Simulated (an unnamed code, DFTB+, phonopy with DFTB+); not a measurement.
# MgO (P6_3mc): a ladder of cost for phonons, part 2 of 3

What does a cheap method lose on the vibrations of MgO (P6_3mc)?

unnamed code; DFT LDA, scalar-relativistic, plane waves, PAW (first level; the others are named where they enter).

So far. Step 2 (A probe with smearing): A gap of 3.4 eV opens on this mesh, so the crystal is taken as an insulator; the start stands at -4.3 GPa. Step 4 (Tight relaxation): The pressure is down to 0.002 GPa, small enough for phonons.

### Step 5. Linear response in the unnamed code

Linear response needs no supercell and no finite shift, so it serves as the reference. The response to a field is asked too, for the Born charges and infrared strengths. Its interpolated bands hold the LO-TO term, so only solved modes are compared with the displaced cells.

Input file input.yaml:

```yaml
crystal:
  lattice:
    - [3.2752633772, -2.9e-09, 0.0]
    - [-1.6376316861, 2.8364612902, 0.0]
    - [0.0, 0.0, 4.9021671322]
  atoms:
    - { symbol: Mg, position: [0.3333333333, 0.6666666667, 0.0011916266] }
    - { symbol: Mg, position: [0.6666666667, 0.3333333333, 0.5011916266] }
    - { symbol: O, position: [0.3333333333, 0.6666666667, 0.4034083734] }
    - { symbol: O, position: [0.6666666667, 0.3333333333, 0.9034083734] }
kpoints:
  mp_grid: { grid: [9, 9, 4] }
hamiltonian:
  xc: lda
scf:
  occupations: { method: fixed }
output:
  eigenvalues: true
phonons:
  method: dfpt
  dielectric: true
  rigid_motions: translations
  qmesh: [3, 3, 2]
  temperatures: { t_max: 1000, t_step: 50 }
  qpath:
    path:
      - [[0.0, 0.0, 0.0], [0.5, 0.0, 0.0], [0.33333333, 0.33333333, 0.0], [0.0, 0.0, 0.0], [0.0, 0.0, 0.5], [0.5, 0.0, 0.5], [0.33333333, 0.33333333, 0.5], [0.0, 0.0, 0.5]]
      - [[0.5, 0.0, 0.5], [0.5, 0.0, 0.0]]
      - [[0.33333333, 0.33333333, 0.5], [0.33333333, 0.33333333, 0.0]]
    npoints: 12
```

Run with:

```console
> dft run input.yaml --threads 2 --pin off --max-ram 5120MiB --backend cpu --events-out ev --progress --plain --runs-dir out
```

Numbers of over 12 decimals in the logs are rounded to 6 here.

What it wrote:

```text
Warning: phonons: the dynamical matrix that this run interpolates holds no multipole term above the dipole-dipole one, and a site of this crystal is no centre of inversion, so its interpolated transverse optical and acoustic branches and sound speeds can stay off near Gamma, and the density of states and the thermodynamics with them. What a run solves at a wave vector of phonons.qpoints, Gamma apart, where the deck admits one, is free of this, and under fd what a larger phonons.supercell samples
[...]
Crystal: 4 atoms, lattice volume = 45.542 Å³
Basis set: ecut = 420 eV, 929 PW (Γ), exchange–correlation on 48×48×72 points (8 copies of the dense FFT grid, shifted against one another)
Bands: 20, of which v1, the nominal top of the filled ones, is band 16 counted from 1 (15 counted from 0)
Symmetry: 12 space group operations
k-points: 95 of 324 (irreducible under 2 space group operations, time reversal used)
[...]
SCF iter   1: F=—  HF=-4919.613754 eV  |F-HF|=—  |Δ(HF+E_count)|=         —  Δρ=1.69e-2  dr2=1.14e-1  ethr=1.77e-3  ⟨swp⟩=4.9  Hψ=8016  notcnv=0  defer=190
[...]
SCF iter   8: F=-4919.573623 eV  HF=-4919.573623 eV  |F-HF|=2.73e-12  |Δ(HF+E_count)|=  3.74e-10  Δρ=2.04e-7  dr2=1.30e-11  ethr=1.00e-12  ⟨swp⟩=7.0  Hψ=10491  notcnv=0
SCF 1 converged in 8 iterations: F = -4919.573623 eV  dr2 = 1.30e-11
[...]
NSCF: frozen V_eff on 4 k-points
DFPT response loops at Γ: preconditioner auto → none (the input reference at scf.mixing.eps_inf says where Resta's filter doesn't serve); β = 0.50; Broyden in place of MSR1
── the response to a field inside a basis, on 10×10×4 k-points: an SCF that follows is theirs, and a resumed run solves both again ──
Bands: 17, of which v1, the nominal top of the filled ones, is band 16 counted from 1 (15 counted from 0)
k-points: 60 of 400 (irreducible under 4 space group operations, time reversal used)
[...]
Eigensolver: Dense (60 Hₖ)
SCF iter   1: F=—  HF=-4919.580193 eV  |F-HF|=—  |Δ(HF+E_count)|=         —  Δρ=7.83e-4  dr2=4.44e-5  ethr=1.00e-1
[...]
SCF iter   4: F=-4919.580176 eV  HF=-4919.580176 eV  |F-HF|=1.19e-10  |Δ(HF+E_count)|=   3.21e-7  Δρ=2.73e-6  dr2=1.22e-9  ethr=3.79e-9
SCF 1 converged in 4 iterations: F = -4919.580176 eV  dr2 = 1.22e-9
[...]
WARN: field response: ε∞ stands inside a basis, on 10×10×4 points; the force constants stand on the 9×9×4 k-mesh, whose period is 13.37 times the interband length at k = (0.0000, 0.0000, 0.0000), direct gap 3.536 eV, under 14: take them and everything formed from them as unconverged, and compare with a denser kpoints.mp_grid
[...]
DFPT response loops at q = (0, 0, -0.5) (fractional): preconditioner auto → Resta (q_TF=auto, 2.572 Å⁻¹)  ε∞=4.1 (no band partly filled); β = 1.00, the filter's whole step (`scf.mixing.beta` (0.50) is not read by the response loops at its default; to damp them type it under 1.00, their step now; it binds the ground state too); Broyden in place of MSR1
[...]
SCF converged after 8 iterations
Free energy (F): -4919.573623 eV
[...]
Internal energy: -4919.573623 eV  (E = F + TS)
E sigma→0 (E₀):  -4919.573623 eV
Fermi energy:    5.058056 eV
[...]
--- Band table (eV; the first three rows and the last of 95) ---
  k-point 0: bands = [... 12 lower, 4.2006, 4.5619, 4.5619, 5.0581, 8.5936, 13.6323, 15.5189, 19.0701]
  k-point 1: bands = [... 12 lower, 4.2516, 4.2516, 4.5077, 4.5077, 9.5005, 12.7238, 16.4875, 19.1212]
  k-point 2: bands = [... 12 lower, 4.3777, 4.3777, 4.3777, 4.3777, 11.1362, 11.1362, 18.3579, 18.3579]
  k-point 94: bands = [... 12 lower, 3.5310, 3.5310, 4.5029, 4.5029, 12.7025, 12.7025, 15.8385, 15.8385]
--- Phonons (Γ-DFPT): 4 representative perturbations + reference, on 95 of 324 k-points (Σ response iterations 13) ---
  k mesh reduced under 2 symmetry operations, with k and −k counted as one. Each operation leaves every solved perturbation unchanged. A smaller set is not considered because the run solves the response to a homogeneous field
  ASR residual: 1.098e-4 → 0.000e0 eV/Å²; symmetrization residual: 1.790e-6 eV/Å²
  ASR residual per site (eV/Å²): 5.10e-5 5.10e-5 1.10e-4 1.10e-4
  Γ frequencies (cm⁻¹): 0.00 0.00 0.00 200.85 200.85 438.08 438.38 528.71 543.92 543.92 546.50 546.50
  ε∞ (high-frequency dielectric tensor):
        2.980159     0.000000     0.000000
        0.000000     2.980159     0.000000
        0.000000     0.000000     3.096265
  ε⁰ (static dielectric tensor: ions relaxed, cell fixed):
        5.367456     0.000000    -0.000000
        0.000000     5.367456     0.000000
       -0.000000     0.000000     7.345179
  ε⁰ − ε∞ (ionic part):
        2.387297     0.000000    -0.000000
        0.000000     2.387297     0.000000
       -0.000000     0.000000     4.248914
  softest optical mode at Γ: 200.85 cm⁻¹; the repairs (sum rule, projections) moved no ω² at Γ by more than (1.49 cm⁻¹)²
  Born effective charges Z* (e; rows j = field, columns β = displacement):
    site 0:
         1.78419    0.00000   -0.00000
         0.00000    1.78419   -0.00000
        -0.00000   -0.00000    1.90807
    site 1:
         1.78419    0.00000    0.00000
         0.00000    1.78419   -0.00000
         0.00000   -0.00000    1.90807
    site 2:
        -1.78419   -0.00000    0.00000
        -0.00000   -1.78419    0.00000
        -0.00000   -0.00000   -1.90807
    site 3:
        -1.78419   -0.00000   -0.00000
        -0.00000   -1.78419    0.00000
        -0.00000    0.00000   -1.90807
  Z* charge neutrality: 3.622e-3 e pre-enforcement
  solved inside a basis spanned on kpoints, on 10×10×4 k-points, its susceptibility summed on 12×12×8: ε∞ is read to err by 7.5e-3, Z* by 1.5e-2 e (field_mesh: kpoints solves on kpoints); Z* is corrected for what the basis lacks
  optical modes at Γ without the LO–TO term, one row a degenerate level:
      ω (cm⁻¹)  modes    IR ((D/Å)²/amu)
        200.85      2             0.0000
        438.08      1            17.4116
        438.38      1             0.0000
        528.71      1             0.0000
        543.92      2             0.0000
        546.50      2            30.4483
  optical modes at Γ + LO–TO along q̂ = [1.0000, 0.0000, 0.0000]:
      ω (cm⁻¹)  modes    IR ((D/Å)²/amu)
        200.85      2             0.0000
        438.08      1            17.4116
        438.38      1             0.0000
        528.71      1             0.0000
        543.92      2             0.0000
        546.50      1            15.2241
        733.42      1            15.2241
  optical modes at Γ + LO–TO along q̂ = [0.0000, 1.0000, 0.0000]:
      ω (cm⁻¹)  modes    IR ((D/Å)²/amu)
        200.85      2             0.0000
        438.08      1            17.4116
        438.38      1             0.0000
        528.71      1             0.0000
        543.92      2             0.0000
        546.50      1            15.2241
        733.42      1            15.2241
  optical modes at Γ + LO–TO along q̂ = [0.0000, 0.0000, 1.0000]:
      ω (cm⁻¹)  modes    IR ((D/Å)²/amu)
        200.85      2             0.0000
        438.38      1             0.0000
        528.71      1             0.0000
        543.92      2             0.0000
        546.50      2            30.4483
        674.74      1            17.4116
--- Phonons (arbitrary-q DFPT): 6 irreducible q on the 3×3×2 mesh ---
  q = [0.0000, 0.0000, 0.0000] (star 1, of the zone-centre solve; hermiticity 2.98e-7, symmetrization 6.59e-8): -0.00 0.00 0.00 200.85 200.85 438.08 438.38 528.71 543.92 543.92 546.50 546.50
  q = [0.0000, 0.0000, -0.5000] (star 1, 4 solved perturbations in 276 linear systems a pass and spin channel, the states on 95 of 324 k-point pairs; hermiticity 2.09e-7, symmetrization 1.05e-7): 144.38 144.38 144.38 144.38 255.24 255.24 544.92 544.92 544.92 544.92 631.63 631.63
  q = [0.0000, 0.3333, 0.0000] (star 6, 12 solved perturbations on 180 of 324 k-point pairs; hermiticity 3.95e-7, symmetrization 2.15e-7): 124.62 185.74 265.07 301.89 363.88 411.46 457.02 491.18 539.29 549.53 549.97 655.23
[...]
sum rule: each row above includes the acoustic sum rule's correction from the zone centre's row sums; it moved no ω² by more than (1.37 cm⁻¹)²
  mesh force constants: q→R imaginary residual 1.61e-16; ASR residual 1.098e-4 → 0.000e0 eV/Å²; symmetrization residual 1.066e-14 eV/Å²
  interpolated dispersion: 112 rows × 12 modes
  density of states and harmonic sums: on the 24×24×14 q-mesh, interpolated from the force constants of a 3×3×2 supercell (with the dipole–dipole term)
  largest difference from the sums on the solved wave vectors: F 2.99e-2 eV, S 4.44e-5 and C_V 1.41e-5 eV/K
  zero-point energy: 0.302940 eV/cell   skipped modes (ω ≤ 0): 3   left out of the sums: 3.10e-5 of the cell's modes: C_V's classical limit lies that fraction below 3 k_B per atom; for a crystal, a wire or a layer, F and S can be off by more, and a phonons.interpolated_qmesh denser along its periods is the remedy for the sampling
```

Elapsed: 4.3 min, on 2 threads of Intel Xeon Platinum 8259CL at 2.50GHz (Skylake/Cascade Lake), shared host; peak memory 0.82 GiB.

Worked out from the results:

```
sum-rule residual before enforcement                         : 1.10e-4 eV/Å²
miss of the charge sum rule                                  : 0.003622 e
estimated error of the dielectric tensor                     : 0.007523
estimated error of the Born charges                          : 0.01507 e
lowest frequency on the path                                 : 0 cm⁻¹
share of modes beyond 3i cm⁻¹ on the dense interpolated mesh : 0
mean frequency                                               : 407.2 cm⁻¹
Debye temperature (second moment)                            : 813 K
logarithmic mean frequency                                   : 366.1 cm⁻¹
highest optical zone-centre mode (no LO-TO term)             : 546.5 cm⁻¹
lowest optical zone-centre mode                              : 200.8 cm⁻¹
mean high-frequency dielectric constant                      : 3.019
largest Born charge in size (third of the trace)             : 1.825 e
mean static dielectric constant                              : 6.027
```

Frequencies (cm⁻¹) at each irreducible wavevector; negative means imaginary. Frequencies by wavevector:

| q (fractions) | star | mode 1 | mode 2 | mode 3 | mode 4 | mode 10 | mode 11 | mode 12 |
| --- | --- | --- | --- | --- | --- | --- | --- | --- |
| 0 0 0 | 1 | 0 | 0 | 0 | 200.8 | 543.9 | 546.5 | 546.5 |
| 0 0 -0.5 | 1 | 144.4 | 144.4 | 144.4 | 144.4 | 544.9 | 631.6 | 631.6 |
| 0 0.3333 0 | 6 | 124.6 | 185.7 | 265.1 | 301.9 | 549.5 | 550 | 655.2 |
| 0 0.3333 -0.5 | 6 | 174 | 174 | 211 | 211 | 544.3 | 612.1 | 612.1 |
| 0.3333 0.3333 0 | 2 | 261.1 | 288.1 | 288.1 | 377.5 | 534.1 | 553.7 | 572.5 |
| 0.3333 0.3333 -0.5 | 2 | 136.3 | 136.3 | 339.6 | 339.6 | 531.4 | 563.4 | 563.4 |

No LO-TO term; unit eigenvectors of the mass-weighted matrix. The modes at Γ (shares of kinetic energy by element, %):

| mode | frequency (cm⁻¹) | Mg % | O % |
| --- | --- | --- | --- |
| 1 | 0.0 | 60 | 40 |
| 2 | 0.0 | 60 | 40 |
| 3 | 0.0 | 60 | 40 |
| 4 | 200.9 | 64 | 36 |
| 5 | 200.9 | 64 | 36 |
| 6 | 438.1 | 40 | 60 |
| 7 | 438.4 | 100 | 0 |
| 8 | 528.7 | 0 | 100 |
| 9 | 543.9 | 36 | 64 |
| 10 | 543.9 | 36 | 64 |
| 11 | 546.5 | 40 | 60 |
| 12 | 546.5 | 40 | 60 |

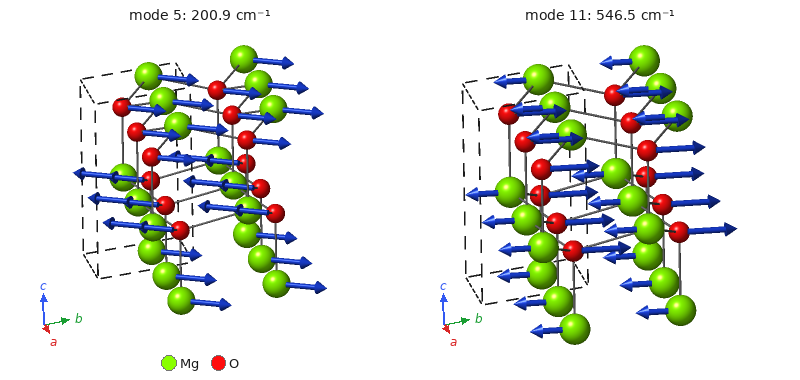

Displacement patterns of modes 5 and 11 at Γ; arrows are exaggerated. 3×2×1 cells are drawn. Some periodic images of atoms are drawn too.

Transverse modes. Infrared lines, with heights relative to the strongest:

| position (cm⁻¹) | lines merged | IR intensity ((D/Å)²/amu), degenerate modes summed, relative |
| --- | --- | --- |
| 201 | 1 | 0.0 |
| 438 | 2 | 57 |
| 529 | 1 | 0.0 |
| 544 | 1 | 0.0 |
| 546 | 1 | 100 |

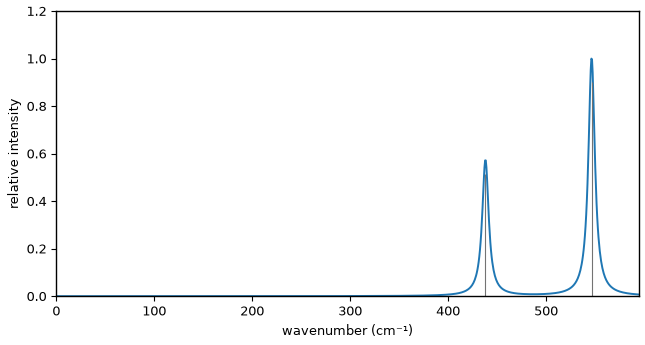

The infrared spectrum, broadened with Lorentzians of width 8 cm⁻¹; bars mark the lines.

The lowest mode on the 3×3×2 mesh, acoustic ones at Γ apart, lies at 125 cm⁻¹.

### Step 6. Atoms to rest in the given cell, DFTB+ GFN1-xTB

The cell is kept, and the atoms are brought to rest at this level, so that the force constants belong to its own geometry. Extended tight binding keeps a minimal basis and fitted matrix elements, to save cost against DFT; its parameters were fitted to molecules.

This step: GFN1-xTB tight binding, periodic (DFTB+ 25.1).

Input file relax.py:

```python
import os
import numpy as np
from ase.io import read, write
from ase.units import Rydberg
from ase.calculators.dftb import Dftb
from ase.constraints import FixSymmetry
from ase.optimize import BFGS

def calculator(label):
    return Dftb(label=label, directory=label, kpts={'size': (9, 9, 4), 'gamma': True}, Hamiltonian_='xTB', Hamiltonian_Method='GFN1-xTB', Hamiltonian_SCCTolerance=1e-8, Hamiltonian_MaxSCCIterations=200, Hamiltonian_Filling='Fermi { Temperature [K] = 300 }', Hamiltonian_Mixer='Broyden { MixingParameter = 0.1 }')

atoms = read('POSCAR')
atoms.set_constraint(FixSymmetry(atoms))
atoms.calc = calculator('relax')
opt = BFGS(atoms, trajectory='relax.traj')
if not opt.run(fmax=0.002, steps=60):
    raise RuntimeError('relaxation not converged')
print('cell', atoms.cell.cellpar().round(4), 'volume per atom', round(atoms.get_volume() / len(atoms), 4))
atoms.set_constraint()
if not os.environ.get('OMPI_COMM_WORLD_RANK', '0').strip('0'):
    write('POSCAR_relaxed', atoms, format='vasp', direct=True, parallel=False)
```

Input file POSCAR:

```
Mg O 
 1.0000000000000000
     3.2752633771793582   -0.0000000028676537    0.0000000000000000
    -1.6376316861062183    2.8364612901559649   -0.0000000000000000
     0.0000000000000000   -0.0000000000000000    4.9021671322266105
 Mg  O  
   2   2
Direct
  0.3333333333333333  0.6666666666666666  0.0011916266299390
  0.6666666666666666  0.3333333333333333  0.5011916266299391
  0.3333333333333333  0.6666666666666666  0.4034083733700610
  0.6666666666666666  0.3333333333333333  0.9034083733700613
```

Run with:

```console
> OMP_NUM_THREADS=2 python relax.py
```

What it wrote:

```text
[clock times left out]
Step          Energy          fmax
BFGS:    0     -298.035817        0.004217
BFGS:    1     -298.035818        0.004128
BFGS:    2     -298.035843        0.000800
cell [  3.2753   3.2753   4.9022  90.      90.     120.    ] volume per atom 11.3855
```

Hardly anything moved in the relaxation; the energy changed by under 0.2 meV an atom.

The free energy falls by 0.0 meV an atom, and the optimiser's largest gradient ends at 8.0e-4 eV/Å.

### Step 7. Forces on displaced supercells, DFTB+ GFN1-xTB

Moving one atom of a 3×3×2 supercell by 0.03 Å and reading all forces gives a row of force constants; symmetry keeps the number of cells small.

Input file forces.py:

```python
import os
import numpy as np
from ase.io import read, write
from ase.units import Rydberg
from ase.calculators.dftb import Dftb
from glob import glob

def calculator(label):
    return Dftb(label=label, directory=label, kpts={'size': (3, 3, 2), 'gamma': True}, Hamiltonian_='xTB', Hamiltonian_Method='GFN1-xTB', Hamiltonian_SCCTolerance=1e-8, Hamiltonian_MaxSCCIterations=200, Hamiltonian_Filling='Fermi { Temperature [K] = 300 }', Hamiltonian_Mixer='Broyden { MixingParameter = 0.1 }')

forces = []
for name in sorted(glob('POSCAR-*')):
    atoms = read(name, format='vasp')
    atoms.calc = calculator(name.replace('POSCAR', 'disp'))
    forces.append(atoms.get_forces())
    print(name, 'energy', round(atoms.get_potential_energy(), 6), 'eV  largest force', round(float(abs(forces[-1]).max()), 5), 'eV/A', flush=True)
np.save('forces.npy', np.array(forces))
```

Input file POSCAR:

```
Mg O 
 1.0000000000000000
     3.2752633951009553    0.0000000000000000    0.0000000000000000
    -1.6376316975504777    2.8364613042426958    0.0000000000000000
     0.0000000000000000    0.0000000000000000    4.9021670999999998
 Mg  O  
   2   2
Direct
  0.3333333333333333  0.6666666666666665  0.0006081999999999
  0.6666666666666665  0.3333333333333333  0.5006081999999999
  0.3333333333333333  0.6666666666666665  0.4039918000000000
  0.6666666666666665  0.3333333333333333  0.9039917999999999
```

Input file displace.py:

```python
import phonopy
from phonopy.interface.calculator import read_crystal_structure, write_supercells_with_displacements
cell, info = read_crystal_structure('POSCAR', interface_mode='vasp')
ph = phonopy.Phonopy(cell, supercell_matrix=[3, 3, 2], primitive_matrix='P')
ph.generate_displacements(distance=0.03)
write_supercells_with_displacements('vasp', ph.supercell, ph.supercells_with_displacements)
ph.save('phonopy_disp.yaml')
print(len(ph.supercells_with_displacements), 'displaced supercells of', len(ph.supercell), 'atoms')
```

Run with:

```console
> python displace.py
> OMP_NUM_THREADS=2 python forces.py
```

What it wrote:

```text
POSCAR-001 energy -5364.64192 eV  largest force 0.16001 eV/A
POSCAR-002 energy -5364.64205 eV  largest force 0.1645 eV/A
POSCAR-003 energy -5364.642104 eV  largest force 0.17966 eV/A
POSCAR-004 energy -5364.641972 eV  largest force 0.17538 eV/A
```

The largest force components lie between 0.16 and 0.18 eV/Å.

[end of part 2 of 3]

[Host names and launcher messages were left out of these logs when they were recorded.]

[Logs are printed without paths, hosts, clocks, repeated set-up lines and the standing remarks that a program may print on its own settings, such as how far it seeks lower states.]

[Hosts, paths, dates, database ids (printed as entryN), source tags and the programs' standing remarks are cut or masked in the printed files.]
